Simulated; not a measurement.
# Atoms in CsPbBr₃

CsPbBr₃ in the cubic space group Pm3̄m, with a = 6.010 Å. The picture shows the structure after relaxing cell and atoms with PBE.

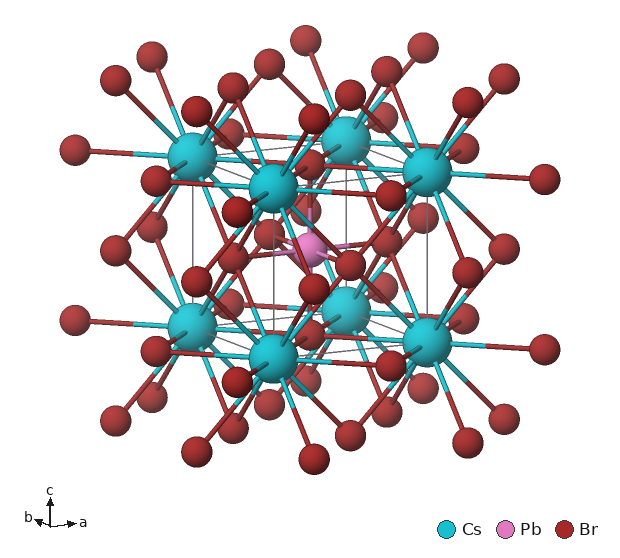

The frame is the conventional cell. Atoms beyond the cell are drawn where they complete the neighbours of those inside.

## Exercises

1. By how many Br atoms is Cs surrounded, and in which shape?
2. How many Br atoms surround each Pb, and how are they arranged?

## Answers

1. Twelve Br, at the corners of a regular cuboctahedron, 4.25 Å away.
2. Six Br, at the corners of a regular octahedron, 3.01 Å away.

Run time: 1.8 s on 8 threads of AMD EPYC 9B45 (Zen 5), shared host (cell relaxation, PBE, CsPbBr3, 5 atoms, k-mesh 4×4×4, cutoff 420 eV).
